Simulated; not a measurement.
# Preparing HfO2 (P2_1/c) as a host crystal, part 2 of 2

Before any defect goes in: HfO2 (P2_1/c) at rest, and how it screens a charge.

Plane-wave PAW DFT, r2SCAN; relaxation of the host's cell and atoms; PAW set soft_1 (the session's first sound run).

So far. Step 3 (Dielectric tensors of the host): The principal values of the electronic dielectric tensor are 4.68, 5.06 and 5.09. The principal values of the static dielectric tensor are 15.30, 19.46 and 21.76.

### 6. Defect free supercell relaxed from its symmetric sites

This cell, the one that will hold the defects, is built from the relaxed host. Its coarser k-points can move the atoms a little, so it is relaxed from the symmetric sites, as the reference for the test of stability.

This step: plane-wave PAW DFT, r2SCAN; relaxation of the defect-free supercell from its symmetric sites; PAW set soft_1.

pristine.symmetric/input.yaml

```yaml
crystal:
  lattice:
    - [10.2294504898, 0.0, 0.0087819208]
    - [0.0, 10.3626286749, 0.0]
    - [-1.7504376039, 0.0, 10.4476751421]
  atoms:
    - { symbol: Hf, position: [0.1380886692, 0.2290864202, 0.3541307092] }
    - { symbol: Hf, position: [0.3619113308, 0.4790864202, 0.3958692908] }
    - { symbol: Hf, position: [0.3619113308, 0.2709135798, 0.1458692908] }
    - { symbol: Hf, position: [0.1380886692, 0.0209135798, 0.1041307092] }
    - { symbol: O, position: [0.2239984862, 0.3711857871, 0.4892109611] }
    - { symbol: O, position: [0.2760015138, 0.1211857871, 0.2607890389] }
    - { symbol: O, position: [0.2760015138, 0.1288142129, 0.0107890389] }
    - { symbol: O, position: [0.2239984862, 0.3788142129, 0.2392109611] }
    - { symbol: O, position: [0.0349713344, 0.1667376796, 0.1721316082] }
    - { symbol: O, position: [0.4650286656, 0.4167376796, 0.0778683918] }
    - { symbol: O, position: [0.4650286656, 0.3332623204, 0.3278683918] }
    - { symbol: O, position: [0.0349713344, 0.0832623204, 0.4221316082] }
    - { symbol: Hf, position: [0.1380886692, 0.2290864202, 0.8541307092] }
    - { symbol: Hf, position: [0.3619113308, 0.4790864202, 0.8958692908] }
    - { symbol: Hf, position: [0.3619113308, 0.2709135798, 0.6458692908] }
    - { symbol: Hf, position: [0.1380886692, 0.0209135798, 0.6041307092] }
    - { symbol: O, position: [0.2239984862, 0.3711857871, 0.9892109611] }
    - { symbol: O, position: [0.2760015138, 0.1211857871, 0.7607890389] }
    - { symbol: O, position: [0.2760015138, 0.1288142129, 0.5107890389] }
    - { symbol: O, position: [0.2239984862, 0.3788142129, 0.7392109611] }
    - { symbol: O, position: [0.0349713344, 0.1667376796, 0.6721316081] }
    - { symbol: O, position: [0.4650286656, 0.4167376796, 0.5778683919] }
    - { symbol: O, position: [0.4650286656, 0.3332623204, 0.8278683919] }
    - { symbol: O, position: [0.0349713344, 0.0832623204, 0.9221316082] }
    - { symbol: Hf, position: [0.1380886692, 0.7290864202, 0.3541307092] }
    - { symbol: Hf, position: [0.3619113308, 0.9790864202, 0.3958692908] }
    - { symbol: Hf, position: [0.3619113308, 0.7709135798, 0.1458692908] }
    - { symbol: Hf, position: [0.1380886692, 0.5209135798, 0.1041307092] }
    - { symbol: O, position: [0.2239984862, 0.8711857871, 0.4892109611] }
    - { symbol: O, position: [0.2760015138, 0.6211857871, 0.2607890389] }
[... 60 atom lines left out ...]
    - { symbol: O, position: [0.7760015138, 0.6288142129, 0.5107890389] }
    - { symbol: O, position: [0.7239984862, 0.8788142129, 0.7392109611] }
    - { symbol: O, position: [0.5349713344, 0.6667376796, 0.6721316081] }
    - { symbol: O, position: [0.9650286656, 0.9167376796, 0.5778683919] }
    - { symbol: O, position: [0.9650286656, 0.8332623204, 0.8278683919] }
    - { symbol: O, position: [0.5349713344, 0.5832623204, 0.9221316082] }
basis:
  ecutwfc: 500
  xc_grid: 2
hamiltonian:
  xc: r2scan
  pseudopotentials: { kind: paw, paw: { folder: soft_1 } }
kpoints:
  mp_grid: { grid: [1, 1, 1], shift: [0.25, 0.25, 0.25] }
scf:
  occupations: { method: fermi_dirac, width: 0.01 }
  max_iter: 80
output:
  forces: true
relax:
  f_tol: 0.01
  max_steps: 60
  escape_saddle: false
checkpoint:
  write: "../pristine.symmetric.run"
  compress: false
  write_wavefunctions: false
  write_every: 100000
```

Run with:

```console
$ dft run input.yaml --threads 32 --pin off --max-ram 56524MiB --backend cuda --events-out ev --progress --plain --runs-dir out --max-vram 78GiB
```

The log of the run:

```text
[...]
Crystal: 96 atoms, lattice volume = 1107.655 Å³
Basis set: ecut = 500 eV, 28081 PW (Γ), exchange–correlation on 150×160×160 points (8 copies of the dense FFT grid, shifted against one another)
Bands: 730, of which v1, the nominal top of the filled ones, is band 608 counted from 1 (607 counted from 0)
[...]
k-points: 1
[...]
SCF 1 converged in 10 iterations: F = -540069.086994 eV  dr2 = 1.15e-6
[...]
relax step   1: F+E_penalty+E_count = -540069.08699442 eV  Δ(F+E_penalty+E_count) = +0.000e0 eV  max|allowed force component| = 5.399e-3 eV/Å  Δτ_max = 0.0000 Å  (10 SCF iters, dr2 threshold 2.50e-6 e [...]
[...]
SCF iter   1: F=—  HF=-540069.086994 eV  |F-HF|=—  |Δ(HF+E_count)|=         —  Δρ=1.11e-5  dr2=1.16e-6  dr2_τ=1.88e-7  ethr=9.54e-11  ⟨swp⟩=1.0  Hψ=1652  notcnv=0  defer=89
automatic band count: iteration 1 solves 705 bands in place of 730: the levels show a gap, and the empty bands left out lie too high to hold charge; the band table lists the bands solved (type scf.n_e [...]
[...]
SCF 2 converged in 4 iterations: F = -540069.086995 eV  dr2 = 1.49e-8
relax step   2: F+E_penalty+E_count = -540069.08699476 eV  Δ(F+E_penalty+E_count) = -3.418e-7 eV  max|allowed force component| = 5.368e-3 eV/Å  Δτ_max = 0.0000 Å  (4 SCF iters, accepted)
[...]
SCF 3 converged in 2 iterations: F = -540069.086995 eV  dr2 = 8.28e-9
SCF converged after 2 iterations
[...]
```

Run time: 2.8 s. Hardware: 1 × NVIDIA GB200 with 32 threads of Arm Neoverse V2, shared host; peak memory 1.5 GiB.

No atom moved by 0.005 Å in the relaxation.

### 7. Defect free supercell relaxed from displaced atoms

This step: plane-wave PAW DFT, r2SCAN; relaxation of the defect-free supercell from random displacements, a test of the host's stability; PAW set soft_1.

pristine.rattled/input.yaml, as its differences from pristine.symmetric/input.yaml of step 6:

```diff
@@ -58,6 +58,6 @@
   f_tol: 0.01
-  max_steps: 60
-  escape_saddle: false
+  max_steps: 120
+  random_displacement: { amplitude: 0.08, seed: 3826 }
 checkpoint:
-  write: "../pristine.symmetric.run"
+  write: "../pristine.rattled.run"
   compress: false
```

The log of the run:

```text
[...]
Crystal: 96 atoms, lattice volume = 1107.655 Å³
Basis set: ecut = 500 eV, 28081 PW (Γ), exchange–correlation on 150×160×160 points (8 copies of the dense FFT grid, shifted against one another)
Bands: 730, of which v1, the nominal top of the filled ones, is band 608 counted from 1 (607 counted from 0)
[...]
k-points: 1
[...]
SCF 1 converged in 11 iterations: F = -540063.998762 eV  dr2 = 8.39e-7
[...]
relax step   1: F+E_penalty+E_count = -540063.99876237 eV  Δ(F+E_penalty+E_count) = +0.000e0 eV  max|allowed force component| = 3.363e0 eV/Å  Δτ_max = 0.0000 Å  (11 SCF iters, dr2 threshold 2.50e-6 eV [...]
[...]
SCF 2 converged in 8 iterations: F = -540067.290377 eV  dr2 = 1.94e-5
[...]
relax step   6: F+E_penalty+E_count = -540069.08704410 eV  Δ(F+E_penalty+E_count) = -4.948e-8 eV  max|allowed force component| = 3.399e-3 eV/Å  Δτ_max = 0.0000 Å  (2 SCF iters, accepted)
[...]
SCF 7 converged in 2 iterations: F = -540069.087044 eV  dr2 = 1.52e-8
SCF converged after 2 iterations
[...]
```

It took 6.4 s on 1 × NVIDIA GB200 with 32 threads; peak memory 1.5 GiB.

Step by step:

```
step  energy less that of the first step (eV)  largest force component (eV/Å)
   1                                   0.0000                          3.3627
   2                                  -3.2916                          1.5632
   3                                  -5.0851                          0.0493
   4                                  -5.0851                          0.0489
   5                                  -5.0883                          0.0034
   6                                  -5.0883                          0.0034
```

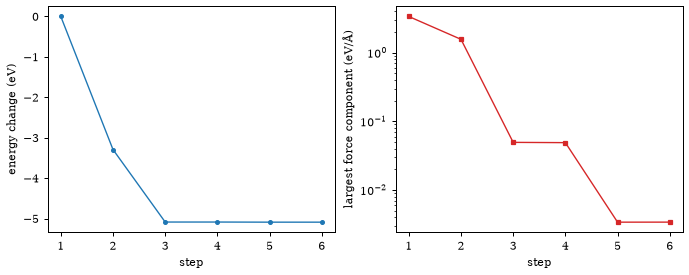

Energy and largest force along the relaxation.

The relaxation ends 53 meV an atom lower than the displaced start, with a largest force component of 0.0034 eV/Å.

### 8. Summary of results

| Item | Value |
| --- | --- |
| primitive cell vectors, lengths | 5.115, 5.181, 5.297 Å |
| electronic dielectric constant | principal values (4.68, 5.06, 5.09) |
| static dielectric constant | principal values (15.30, 19.46, 21.76) |
| gap on the k-mesh of the response run (PBEsol) | 4.04 eV |
| supercell relaxed in its symmetry less the displaced and relaxed one | 0.000 eV |
| energy an atom at one point at (¼, ¼, ¼) less that on the dense mesh | 0.000 eV |

Step 7: The energy fell by 5.088 eV from the randomly displaced start; the atoms end within 0.005 Å of the sites as typed, once the mean shift is taken out. The displaced cell ends within 0.01 eV of the symmetric one relaxed in its symmetry, so no lower structure shows in this supercell. The k-mesh can miss the band edges, so this gap is an upper bound at this level. All at zero temperature.

[Logs are printed without paths, hosts, clocks, repeated set-up lines and the standing remarks that a program may print on its own settings, such as how far it seeks lower states.]

[Hosts, paths, dates, database ids (printed as entryN), source tags and the programs' standing remarks are cut or masked in the printed files.]

[Runs of the host that timed out are not shown.]

[For some hosts the program warned that the k-mesh of the response run may be too coarse for force constants and the static dielectric constant; such warnings are not always shown.]
